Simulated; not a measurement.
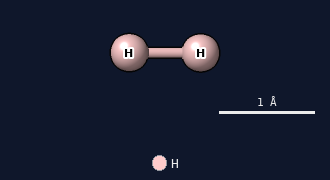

*The structure as given in the input (ball-and-stick view, seen on its broad side).*

Bond lengths as drawn: H–H 0.76 Å.

# H₂: geometry relaxation

System: H₂.
Method: RKS PBE0-D4/def2-TZVP.

## Input
```yaml
crystal:
  periodic: [false, false, false]
  atoms:
    - {symbol: H, position_ang: [-1.832914, 0.390985, 0.327787]}
    - {symbol: H, position_ang: [-1.340396, 0.950528, 0.455012]}
basis:
  gaussian: {orbitals: def2-TZVP}
hamiltonian: {xc: pbe0, dispersion: d4}
relax: {f_tol: 0.005, max_steps: 200}
```

Launch command:
```bash
dft run in.yaml --threads 4 --pin off --events-out ev --progress --plain --max-ram 9574MiB
```

## What the program printed
```
Functional definition: PBE0
  name "PBE0"
  cite "Adamo & Barone, J. Chem. Phys. 110, 6158 (1999) doi:10.1063/1.478522"
  cite "Perdew, Burke & Ernzerhof, Phys. Rev. Lett. 77, 3865 (1996) doi:10.1103/PhysRevLett.77.3865"
  parent pbe
  parameter a = 0.25
  parameter kappa = 0.804
  parameter beta = 0.06672455060314922
  exchange = (1 - a)*pbe_x(kappa = kappa, mu = beta*pi^2/3) + a*exact_x
  correlation = pbe_c(beta = beta)
88 factors; their error is unknown
mean field evaluation 1: about -31.7054 eV, gradient 5.0e0 eV
mean field evaluation 2: about -31.7869 eV, gradient 7.2e-1 eV
mean field evaluation 4: about -31.7868 eV, gradient 5.8e-2 eV
mean field evaluation 8: about -31.7868 eV, gradient 1.6e-5 eV
mean field -31.78684895 eV, -1.1681451531 hartree, gradient 1.6e-5 eV, S^2 0.000000; 0 other end points of the search recorded, 0 dependent functions left out
the calculation of the forces begins
reference -31.78686488 eV, -1.1681457385 hartree; 1, 1 occupied and 11, 11 virtual orbitals, 88 factors
relax step   1: F+E_penalty+E_count = -31.78845958 eV  Δ(F+E_penalty+E_count) = +0.000e0 eV  max|allowed force component| = 2.612e-1 eV/Å  Δτ_max = 0.0000 Å  (15 SCF iters, accepted)
these checks for a lower state are left out or cut short: starts, cluster_reference, orbital_swaps, neighbouring_geometries, increment
88 factors; their error is unknown
mean field evaluation 16: about -31.7887 eV, gradient 8.2e-6 eV
mean field -31.78865270 eV, -1.1682114397 hartree, gradient 8.2e-6 eV, S^2 0.000000; 0 other end points of the search recorded, 0 dependent functions left out
the calculation of the forces begins
reference -31.78866857 eV, -1.1682120227 hartree; 1, 1 occupied and 11, 11 virtual orbitals, 88 factors
relax step   2: F+E_penalty+E_count = -31.79025926 eV  Δ(F+E_penalty+E_count) = -1.800e-3 eV  max|allowed force component| = 1.267e-3 eV/Å  Δτ_max = 0.0050 Å  (18 SCF iters, accepted)
88 factors; their error is unknown
mean field -31.78865270 eV, -1.1682114397 hartree, gradient 8.1e-6 eV, S^2 0.000000; 1 other end points of the search recorded, 0 dependent functions left out
the calculation of the forces begins
reference -31.78866857 eV, -1.1682120227 hartree; 1, 1 occupied and 11, 11 virtual orbitals, 88 factors
Total energy: -31.79027512 eV, -1.1682710625 hartree
Atom 0 at    -1.829644     0.394700     0.328632 Å, force     0.001115     0.001267     0.000288 eV/Å
Atom 1 at    -1.343666     0.946813     0.454167 Å, force    -0.001115    -0.001267    -0.000288 eV/Å
Dipole moment:    -0.000000    -0.000000     0.000000 e Å
```

## Trajectory as extended XYZ (Å, eV, eV/Å), 2 frames, from step=1 to step=2
```
2
Properties=species:S:1:pos:R:3:forces:R:3 step=1 energy=-31.78846
H    -1.8329    0.3910    0.3278    0.2299   0.2612   0.0594
H    -1.3404    0.9505    0.4550   -0.2299  -0.2612  -0.0594
2
Properties=species:S:1:pos:R:3:forces:R:3 step=2 energy=-31.79026
H    -1.8296    0.3947    0.3286    0.0011   0.0013   0.0003
H    -1.3437    0.9468    0.4542   -0.0011  -0.0013  -0.0003
```

## Results in brief

- outcome: converged
- total energy: −31.7903 eV
- mean-field energy: −31.7887 eV
- dispersion energy: −0.0016 eV
- SCF solution under orbital rotations: stable
- largest force (length of the vector) at the end: 0.002 eV/Å
- dipole moment: 0.00 D
- hardware: 4 threads of AMD EPYC, 180 GiB of memory available, shared host
- wall time: 0.52 s (CPU time 0.61 s)
- peak memory: 0.42 GiB
